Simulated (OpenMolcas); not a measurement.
**Cr³⁺ among point charges: CASSCF and CASPT2 levels and susceptibility**

Aim: the splitting of the states of Cr³⁺ in the field of 4 point charges, its lowest levels with spin-orbit coupling and its magnetic susceptibility.

The numbers are computed with OpenMolcas 26.06 (state-averaged CASSCF and CASPT2, spin-orbit coupling by RASSI with atomic mean-field integrals), except any that are marked as measured or tabulated.

## (1) The system

| Item | Value |
| --- | --- |
| Species | Cr³⁺ (chromium, Z = 24, 21 electrons) |
| Basis | ANO-RCC-VTZP [6s5p3d2f1g], 59 functions |
| Scalar Hamiltonian | DKH2, point nucleus |
| Inactive shells | 1s 2s 2p 3s 3p |
| Active space | 3 electrons in 5 orbitals (3d) |
| Some configurations of this space | 3d³ |
| Orbitals | optimised for each spin and parity, averaged over all roots |

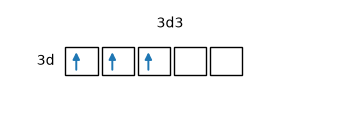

Outer shells as boxes.

The ion sits among 4 point charges of -1.5 e arranged as a square (D4h), 1.59 Å from the ion.

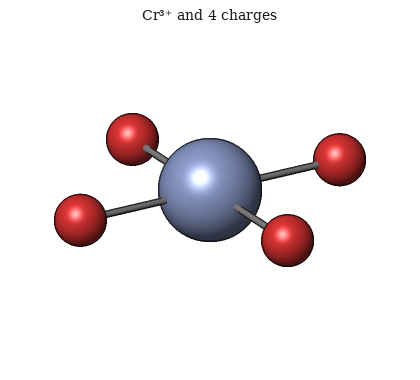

The ion and the point charges (red).

Each step is its own input file, run in one work folder so that later steps find the files of earlier ones. Labels, J, g values, rates, χT and fits are worked out afterwards by a script from the matrices that RASSI stores. The input lists half of the charges; inversion (Group=XYZ) makes the rest.

## (2) One- and two-electron integrals

Contents of a.inp:

```
&GATEWAY
Coord
1

Cr 0.0 0.0 0.0
Basis=ANO-RCC-VTZP
Group=XYZ
NoMove
AngMom=0.0 0.0 0.0
AMFI
XField
2 Angstrom 0
1.590000 0.000000 0.000000 -1.500000
0.000000 1.590000 0.000000 -1.500000
&SEWARD
```

Command:

```sh
$ OMP_NUM_THREADS=1 MOLCAS_MEM=1689 MOLCAS_PROJECT=a pymolcas a.inp > a.log
```

Log:

```text
Basis set label: CR.ANO-RCC...6S5P3D2F1G.

      Electronic valence basis set:
      ------------------
      Associated Effective Charge  24.000000 au
      Associated Actual Charge     24.000000 au
      Nuclear Model: Point charge

      Shell  nPrim  nBasis  Cartesian Spherical Contaminant
         s      21       6        X
         p      15       5        X
         d      10       3                 X
         f       6       2                 X
         g       4       1                 X
                  Relativistic Douglas-Kroll-Hess integrals:
                    - DKH order of Hamiltonian: 2
                    - DKH order of Properties : 0
                  Atomic mean-field integrals
```

## (3) Reference wave functions, quartets of even parity, 10 roots

Contents of a.inp:

```
&RASSCF
FileOrb=start.orb
Symmetry=1
Spin=4
nActEl=3 0 0
Inactive=3 6
Ras2=5 0
CIRoot=10 10 1
SDav=10
CIMx=300
Iter=120 100
PrWF=0.3
OrbListing=Nothing
MaxOrb=0
>>> COPY $Project.JobIph JOB001
```

Command:

```sh
$ OMP_NUM_THREADS=1 MOLCAS_MEM=1689 MOLCAS_PROJECT=a pymolcas a.inp > a.log
```

start.orb holds the contracted functions of the basis, ordered by shell, or the orbitals of the step before.

Log, shortened:

```text
[...]
      Number of active orbitals                  5
[...]
      Spin quantum number                      1.5
[...]
      Active orbitals                            5   0
[...]
      Number of CSFs                            10
      Number of root(s) required                10
[...]
      Convergence after  9 iterations
[...]
      Natural orbitals and occupation numbers for root  1
      sym 1:   0.077803   0.922197   1.000000   0.922197   0.077803
      Natural orbitals and occupation numbers for root  2
      sym 1:   0.924034   0.924034   1.000000   0.075966   0.075966
      Natural orbitals and occupation numbers for root  3
      sym 1:   0.924034   0.075966   1.000000   0.924034   0.075966
::    RASSCF root number  1 Total energy:  -1053.83544342
::    RASSCF root number  2 Total energy:  -1053.82756490
::    RASSCF root number  3 Total energy:  -1053.82756490
[...]
::    RASSCF root number  7 Total energy:  -1053.77825123
::    RASSCF root number  8 Total energy:  -1053.71622171
::    RASSCF root number  9 Total energy:  -1053.66514850
::    RASSCF root number 10 Total energy:  -1053.66514850
```

## (4) CASSCF: doublets of even parity, 40 roots

Contents of a.inp:

```
&RASSCF
FileOrb=start.orb
Symmetry=1
Spin=2
nActEl=3 0 0
Inactive=3 6
Ras2=5 0
CIRoot=40 40 1
SDav=40
CIMx=300
Iter=120 100
PrWF=0.3
OrbListing=Nothing
MaxOrb=0
>>> COPY $Project.JobIph JOB002
```

Command:

```sh
$ OMP_NUM_THREADS=1 MOLCAS_MEM=1689 MOLCAS_PROJECT=a pymolcas a.inp > a.log
```

Log, shortened:

```text
[...]
      Number of active orbitals                  5
[...]
      Spin quantum number                      0.5
[...]
      Active orbitals                            5   0
[...]
      Number of CSFs                            40
      Number of root(s) required                40
[...]
      Convergence after  7 iterations
[...]
      Natural orbitals and occupation numbers for root  1
      sym 1:   0.035912   0.972488   0.958232   0.972488   0.060881
      Natural orbitals and occupation numbers for root  2
      sym 1:   0.035412   0.312929   1.611691   0.761913   0.278055
      Natural orbitals and occupation numbers for root  3
      sym 1:   0.035412   0.761913   1.611691   0.312929   0.278055
::    RASSCF root number  1 Total energy:  -1053.76746796
::    RASSCF root number  2 Total energy:  -1053.76633978
::    RASSCF root number  3 Total energy:  -1053.76633978
[...]
::    RASSCF root number 27 Total energy:  -1053.62458333
::    RASSCF root number 28 Total energy:  -1053.62351572
::    RASSCF root number 29 Total energy:  -1053.62351572
::    RASSCF root number 30 Total energy:  -1053.60190117
```

## (5) RASSI: spin-orbit coupling between the states

Contents of a.inp:

```
&RASSI
NrOfJobIphs=2 10 40
1 2 3 4 5 6 7 8 9 10
1 2 3 4 5 6 7 8 9 10 11 12 13 14 15 16 17 18 19 20 21 22 23 24 25 26 27
28 29 30 31 32 33 34 35 36 37 38 39 40
IphNames
JOB001
JOB002
EJob
SpinOrbit
DIPRint=1.0
SOCoupling=1000.0
Subsets=2
Property=9
'ANGMOM' 1 'ANGMOM' 2 'ANGMOM' 3 'MLTPL  1' 1 'MLTPL  1' 2 'MLTPL  1' 3
'AMFI' 1 'AMFI' 2 'AMFI' 3
SOProperty=3
'ANGMOM' 1 'ANGMOM' 2 'ANGMOM' 3
```

Log:

```text
SPIN-FREE ENERGIES:
  (Shifted by EMIN (a.u.) =      -1053.8354434193)

 SF State       Relative EMIN(au)   Rel lowest level(eV)    D:o, cm**(-1)      L_eff

     1             0.0000000000        0.0000000000              0.0000         2.1
     2             0.0078785236        0.2143855500           1729.1361         2.9
     3             0.0078785236        0.2143855500           1729.1361         2.9
     4             0.0193795635        0.5273447878           4253.3226         3.0
     5             0.0486489448        1.3238052281          10677.2092         2.8
     6             0.0486489448        1.3238052281          10677.2092         2.8
     7             0.0571921846        1.5562786267          12552.2336         3.0
    11             0.0679754624        1.8497065627          14918.8896         4.5
    12             0.0691036441        1.8804059511          15166.4968         4.2
    13             0.0691036441        1.8804059511          15166.4968         4.2
    14             0.0768396318        2.0909128999          16864.3499         3.6
    15             0.0820987429        2.2340206025          18018.5913         4.0
    16             0.0832745081        2.2660148048          18276.6420         3.6
    17             0.0834031641        2.2695157118          18304.8787         3.7
    18             0.0834031641        2.2695157118          18304.8787         3.7
    19             0.0846889648        2.3045041308          18587.0793         3.9
    20             0.0997498739        2.7143323457          21892.5668         3.6
    21             0.0997498739        2.7143323457          21892.5668         3.6
    22             0.1065814395        2.9002287179          23391.9222         3.2
    23             0.1065814395        2.9002287179          23391.9222         3.2
    24             0.1066058967        2.9008942325          23397.2899         4.0
    25             0.1154629678        3.1419074141          25341.1923         3.9
     8             0.1192217070        3.2441879174          26166.1402         2.2
    26             0.1194364966        3.2500326412          26213.2811         3.9
    27             0.1249010738        3.3987313625          27412.6171         3.5
    28             0.1464818221        3.9859734384          32149.0439         4.2
    29             0.1464818221        3.9859734384          32149.0439         4.2
    30             0.1520498646        4.1374875955          33371.0880         3.4
    31             0.1617051045        4.4002200554          35490.1682         2.4
    32             0.1635430931        4.4502342732          35893.5601         3.2
    33             0.1635430931        4.4502342732          35893.5601         3.2
    34             0.1653275575        4.4987920235          36285.2047         3.7
    10             0.1702949241        4.6339609544          37375.4157         1.4
     9             0.1702949241        4.6339609544          37375.4157         1.4
    35             0.1926057769        5.2410701874          42272.0819         4.7
    36             0.2023562456        5.5063939586          44412.0624         3.5
    37             0.2108600903        5.7377953612          46278.4406         3.2
    38             0.2119277035        5.7668465962          46512.7546         4.6
    39             0.2119277035        5.7668465962          46512.7546         4.6
    40             0.2335422477        6.3550083079          51256.5987         3.0
Eigenvalues of complex Hamiltonian:
   -----------------------------------
  (Shifted by EMIN (a.u.) =      -1053.8354434193)

 SO State       Relative EMIN(au)   Rel lowest level(eV)    D:o, cm**(-1)     J-value

     1            -0.0001255506        0.0000000000              0.0000         2.6
     2            -0.0001255506        0.0000000000              0.0000         2.6
     3            -0.0000976070        0.0007603841              6.1329         2.3
     4            -0.0000976070        0.0007603841              6.1329         2.3
     5             0.0064083621        0.1777968226           1434.0281         1.8
     6             0.0064083621        0.1777968226           1434.0281         1.8
     7             0.0073568795        0.2036072959           1642.2036         2.3
     8             0.0073568795        0.2036072959           1642.2036         2.3
     9             0.0082564785        0.2280866322           1839.6428         2.3
    10             0.0082564785        0.2280866322           1839.6428         2.3
    11             0.0091539048        0.2525068447           2036.6051         2.1
    12             0.0091539048        0.2525068447           2036.6051         2.1
    13             0.0193514770        0.5299969217           4274.7135         2.7
    14             0.0193514770        0.5299969217           4274.7135         2.7
    15             0.0194669673        0.5331395727           4300.0606         3.1
    16             0.0194669673        0.5331395727           4300.0606         3.1
    17             0.0484050374        1.3205845741          10651.2329         2.5
    18             0.0484050374        1.3205845741          10651.2329         2.5
    19             0.0484966162        1.3230765600          10671.3321         2.8
    20             0.0484966162        1.3230765600          10671.3321         2.8
    21             0.0485777705        1.3252848823          10689.1434         2.6
    22             0.0485777705        1.3252848823          10689.1434         2.6
    23             0.0486921798        1.3283981167          10714.2534         2.7
    24             0.0486921798        1.3283981167          10714.2534         2.7
    25             0.0572788516        1.5620533593          12598.8100         2.7
    26             0.0572788516        1.5620533593          12598.8100         2.7
    27             0.0573627640        1.5643367334          12617.2267         3.2
    28             0.0573627640        1.5643367334          12617.2267         3.2
    29             0.0672648837        1.8337871379          14790.4907         4.0
    30             0.0672648837        1.8337871379          14790.4907         4.0
    31             0.0691982434        1.8863965330          15214.8141         4.7
    32             0.0691982434        1.8863965330          15214.8141         4.7
    33             0.0694049201        1.8920204946          15260.1744         4.0
    34             0.0694049201        1.8920204946          15260.1744         4.0
    35             0.0769418114        2.0971097552          16914.3309         3.3
    36             0.0769418114        2.0971097552          16914.3309         3.3
    37             0.0811967556        2.2128926844          17848.1832         3.3
    38             0.0811967556        2.2128926844          17848.1832         3.3
    39             0.0826208274        2.2516436510          18160.7308         3.3
    40             0.0826208274        2.2516436510          18160.7308         3.3
    41             0.0830280437        2.2627245706          18250.1044         3.3
Weights of the five most important spin-orbit-free states for each spin-orbit state.

 SO State  Total energy (au)           Spin-free states, spin, and weights
 -------------------------------------------------------------------------------------------------------
    1        -0.000126       1 1.5  0.9919    2 1.5  0.0035    3 1.5  0.0035    6 1.5  0.0004    5 1.5  0.0004
    2        -0.000126       1 1.5  0.9919    3 1.5  0.0035    2 1.5  0.0035    5 1.5  0.0004    6 1.5  0.0004
    3        -0.000098       1 1.5  0.9951    3 1.5  0.0020    2 1.5  0.0020    6 1.5  0.0001    5 1.5  0.0001
    4        -0.000098       1 1.5  0.9951    3 1.5  0.0020    2 1.5  0.0020    5 1.5  0.0001    6 1.5  0.0001
    5         0.006408       3 1.5  0.4966    2 1.5  0.4966    4 1.5  0.0054   14 0.5  0.0004    6 1.5  0.0004
    6         0.006408       3 1.5  0.4966    2 1.5  0.4966    4 1.5  0.0054   14 0.5  0.0004    6 1.5  0.0004
    7         0.007357       2 1.5  0.4950    3 1.5  0.4950    4 1.5  0.0058    1 1.5  0.0039   14 0.5  0.0001
    8         0.007357       2 1.5  0.4950    3 1.5  0.4950    4 1.5  0.0058    1 1.5  0.0039   14 0.5  0.0001
    9         0.008256       3 1.5  0.4948    2 1.5  0.4948    4 1.5  0.0060    1 1.5  0.0041    5 1.5  0.0000
   10         0.008256       3 1.5  0.4948    2 1.5  0.4948    4 1.5  0.0060    1 1.5  0.0041    6 1.5  0.0000
   11         0.009154       2 1.5  0.4979    3 1.5  0.4979    1 1.5  0.0030    6 1.5  0.0004    5 1.5  0.0004
   12         0.009154       2 1.5  0.4979    3 1.5  0.4979    1 1.5  0.0030    5 1.5  0.0004    6 1.5  0.0004
```

Time for these steps: 7 s (1 thread, shared host).

Spin-free states, with their symmetry labels:

```csv
state,degeneracy,E (cm-1),free-ion L (%)
4A2,1,0,P (53)
4E,2,1729,F (96)
4B1,1,4253,F (100)
4E,2,10677,F (91)
4B2,1,12552,F (100)
2A2,1,14919,H (80)
2E,2,15166,H (57)
2B2,1,16864,G (54)
2B2,1,18019,H (56)
2B1,1,18277,H (32)
2E,2,18305,G (47)
2A1,1,18587,G (88)
2E,2,21893,G (46)
2E,2,23392,G (52)
2B1,1,23397,G (83)
2A2,1,25341,G (60)
4A2,1,26166,F (53)
2A1,1,26213,G (78)
2B1,1,27413,D (55)
2E,2,32149,H (62)
2B2,1,33371,D (44)
2A2,1,35490,P (68)
2E,2,35894,D (49)
2A1,1,36285,D (50)
```

With spin-orbit coupling:

| E (cm-1) | Degeneracy | Label | 2S+1 | g |
| --- | --- | --- | --- | --- |
| 0.0 | 2 | E1/2 | 4 | 1.99 3.74 3.74 |
| 6.1 | 2 | E3/2 | 4 | 0.00 0.00 5.98 |
| 1434 | 2 | E3/2 | 4 | 0.59 0.59 1.79 |
| 1642 | 2 | E3/2 | 4 | 0.98 0.98 2.06 |
| 1840 | 2 | E1/2 | 4 | 0.02 0.02 5.92 |
| 2037 | 2 | E1/2 | 4 | 0.19 0.19 9.80 |
| 4275 | 2 | E1/2 | 4 | 0.00 0.00 5.72 |
| 4300 | 2 | E3/2 | 4 | 1.91 4.36 4.36 |
| 10651 | 2 | E3/2 | 4 | 0.74 2.64 2.64 |
| 10671 | 2 | E1/2 | 4 | 0.20 0.20 2.08 |
| 10689 | 2 | E1/2 | 4 | 0.14 0.14 6.17 |
| 10714 | 2 | E3/2 | 4 | 3.27 3.27 3.40 |
| 12599 | 2 | E1/2 | 4 | 0.00 0.00 6.24 |
| 12617 | 2 | E3/2 | 4 | 2.08 4.61 4.61 |
| 14790 | 2 | E1/2 | 2 | 1.19 2.65 2.65 |
| 15215 | 2 | E1/2 | 2 | 0.41 4.65 4.65 |
| 15260 | 2 | E3/2 | 2 | 0.62 0.62 3.43 |
| 16914 | 2 | E3/2 | 2 | 1.64 2.63 2.63 |
| 17848 | 2 | E3/2 | 2 | 0.61 0.61 1.92 |
| 18161 | 2 | E3/2 | 2 | 1.93 1.93 4.04 |
| 18250 | 2 | E1/2 | 2 | 0.53 2.32 2.32 |
| 18572 | 2 | E3/2 | 2 | 1.84 2.54 2.54 |
| 18843 | 2 | E1/2 | 2 | 1.17 4.30 4.30 |
| 21754 | 2 | E3/2 | 2 | 0.12 0.12 1.59 |

The table of states holds 24 of 37 computed; the rest, higher up, is left out. Principal g values are given for doublets only; a zero marks a field direction without first-order Zeeman splitting.

Powder χT (cm³ K/mol): 1.29 at 2 K, 1.54 at 5 K, 1.65 at 10 K, 1.70 at 20 K, 1.72 at 50 K, 1.74 at 100 K, 1.75 at 150 K, 1.76 at 200 K, 1.78 at 250 K, 1.79 at 300 K.

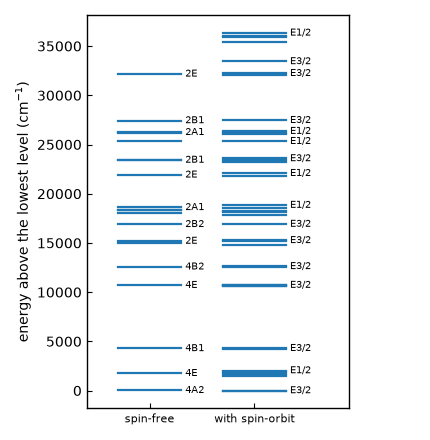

The states in the field without (left) and with (right) spin-orbit coupling.

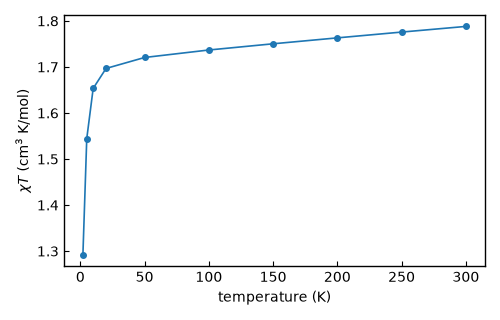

χT against temperature.

Orbitals of the lowest block (energies include the constant potential of the surroundings):

```csv
shell,space,energy (hartree),mean occupation,⟨r²⟩ (bohr²)
1s,inactive,-221.5881,2.000,0.00539
2s,inactive,-26.1731,2.000,0.100
2p,inactive,-21.8074,6.000,0.0824
3s,inactive,-2.8744,2.000,0.909
3p,inactive,-1.5645,6.000,1.04
3d,RAS2,,3.000,1.61
```

## (6) CASPT2: IPEA 0.25, imaginary shift 0.1 (closed shells correlated: 3s 3p)

Contents of a.inp:

```
>>> COPY JOB001 $Project.JobIph
&CASPT2
Multistate=10 1 2 3 4 5 6 7 8 9 10
NoMult
Frozen=2 3
IPEA=0.25
Imaginary=0.1
MaxIter=60
WThr=0.0 0.3 0.05
PrWF=0.5
NoMix
>>> COPY JOB002 $Project.JobIph
&CASPT2
Multistate=40 1 2 3 4 5 6 7 8 9 10 11 12 13 14 15 16 17 18 19 20 21 22
23 24 25 26 27 28 29 30 31 32 33 34 35 36 37 38 39 40
NoMult
Frozen=2 3
IPEA=0.25
Imaginary=0.1
MaxIter=60
WThr=0.0 0.3 0.05
PrWF=0.5
NoMix
```

Command:

```sh
$ OMP_NUM_THREADS=1 MOLCAS_MEM=1689 MOLCAS_PROJECT=a pymolcas a.inp > a.log
```

Log, shortened:

```text
[...]
      Active orbitals                            5   0
[...]
      E2 (Variational):          -0.3479309725
      Total energy:           -1054.1833743918
[...]
::    CASPT2 Root  1     Total energy:  -1054.18337439
::    CASPT2 Root  2     Total energy:  -1054.16823716
[...]
::    CASPT2 Root 27     Total energy:  -1053.99178101
::    CASPT2 Root 28     Total energy:  -1053.97604356
::    CASPT2 Root 29     Total energy:  -1053.97604356
::    CASPT2 Root 30     Total energy:  -1053.96788540
```

Time for this run: 4.7 s (1 thread, shared host).

SS-CASPT2: lowest energy less the reference's lowest, -0.3479 hartree; reference weights 0.942 to 0.957.

Spin-free states, with their symmetry labels:

```csv
state,degeneracy,E (cm-1),free-ion L (%)
4A2,1,0,P (53)
4E,2,3322,F (96)
4B1,1,6998,F (100)
4E,2,12472,F (91)
2E,2,12524,H (57)
2A2,1,12970,H (80)
4B2,1,15437,F (100)
2B2,1,15506,H (56)
2B2,1,15562,G (54)
2B1,1,15711,H (32)
2A1,1,16505,G (88)
2E,2,18215,G (47)
2E,2,19097,G (46)
2B1,1,21115,G (83)
2E,2,21467,G (52)
2B1,1,24231,D (55)
2A2,1,24831,G (60)
2A1,1,25268,G (78)
4A2,1,26841,F (53)
2E,2,30393,H (62)
2B2,1,32214,D (44)
2E,2,33345,D (49)
2A1,1,34191,D (50)
2A2,1,34234,P (68)
```

With spin-orbit coupling:

| E (cm-1) | Degeneracy | Label | 2S+1 | g |
| --- | --- | --- | --- | --- |
| 0 | 2 | E1/2 | 4 | 2.00 3.84 3.84 |
| 2 | 2 | E3/2 | 4 | 0.00 0.00 6.00 |
| 3020 | 2 | E3/2 | 4 | 0.48 0.48 1.79 |
| 3230 | 2 | E3/2 | 4 | 0.75 0.75 2.08 |
| 3430 | 2 | E1/2 | 4 | 0.00 0.00 5.95 |
| 3620 | 2 | E1/2 | 4 | 0.08 0.08 9.82 |
| 7000 | 2 | E1/2 | 4 | 0.00 0.00 5.72 |
| 7030 | 2 | E3/2 | 4 | 1.91 4.24 4.24 |
| 12350 | 2 | E1/2 | 2 | 0.14 2.26 2.26 |
| 12440 | 2 | E3/2 | 4 | 0.80 2.88 2.88 |
| 12460 | 2 | E1/2 | 4 | 1.06 2.13 2.13 |
| 12470 | 2 | E1/2 | 4 | 2.00 2.00 5.10 |
| 12500 | 2 | E3/2 | 4 | 3.27 3.32 3.32 |
| 12630 | 2 | E3/2 | 2 | 0.40 0.40 3.43 |
| 13060 | 2 | E1/2 | 2 | 1.81 4.31 4.31 |
| 15450 | 2 | E3/2 | 4 | 2.29 3.48 3.48 |
| 15460 | 2 | E1/2 | 4 | 0.00 0.00 6.24 |
| 15500 | 2 | E3/2 | 2 | 0.65 0.65 1.30 |
| 15590 | 2 | E3/2 | 2 | 1.24 2.42 2.42 |
| 15740 | 2 | E3/2 | 2 | 1.26 1.26 2.81 |
| 16510 | 2 | E1/2 | 2 | 0.81 0.81 1.92 |
| 18170 | 2 | E3/2 | 2 | 0.32 0.32 3.56 |
| 18410 | 2 | E1/2 | 2 | 0.27 1.13 1.13 |
| 18960 | 2 | E3/2 | 2 | 0.09 0.09 1.49 |

Powder χT (cm³ K/mol): 1.66 at 2 K, 1.75 at 5 K, 1.77 at 10 K, 1.77 at 20 K, 1.78 at 50 K, 1.79 at 100 K, 1.80 at 150 K, 1.81 at 200 K, 1.81 at 250 K, 1.82 at 300 K.

## (7) The methods side by side

A. CASSCF
B. SS-CASPT2, IPEA 0.25, imaginary shift 0.1 (closed shells correlated: 3s 3p)

```csv
method,ground state,first state of that spin (cm-1),first gap with spin-orbit (cm-1),χT at 300 K
A,4A2,4E 1729,6.1,1.79
B,4A2,4E 3322,2.0,1.82
```

## (8) Results

| quantity | value |
| --- | --- |
| method | SS-CASPT2, IPEA 0.25, imaginary shift 0.1 (closed shells correlated: 3s 3p) |
| spin-free ground state | 4A2, 1-fold in its orbital part |
| first state of the same spin within the active space | 4E at 3320 cm⁻¹ |
| lowest level | 2-fold E1/2, g = 2.00, 3.84, 3.84 |
| next level | 2.0 cm⁻¹ |
| χT at 300 K | 1.82 cm³ K/mol |
| effective moment at 300 K | 3.82 μB |

Cost by method:

```csv
method,time of its own steps,time with the reference
A. CASSCF,7 s,7 s
"B. SS-CASPT2, IPEA 0.25, imaginary shift 0.1, +3s 3p",4.7 s,12 s
```

Times are of one thread on a shared host.

The spin-free ground state (4A2) comes to 53 % from free-ion P terms and keeps the highest spin of the shell. χT at 300 K is 1.82, against 1.88 cm³ K/mol for the spin alone; near agreement at one temperature doesn't show that the orbital moment is quenched. The field of point charges can differ much from that of real complexes. Point charges carry no covalency, so the field is a model and not that of real ligands.

Cost: of two timed runs behind this, the shorter took 4.7 s of wall time and the longer 7 s, on one thread (processor not recorded).
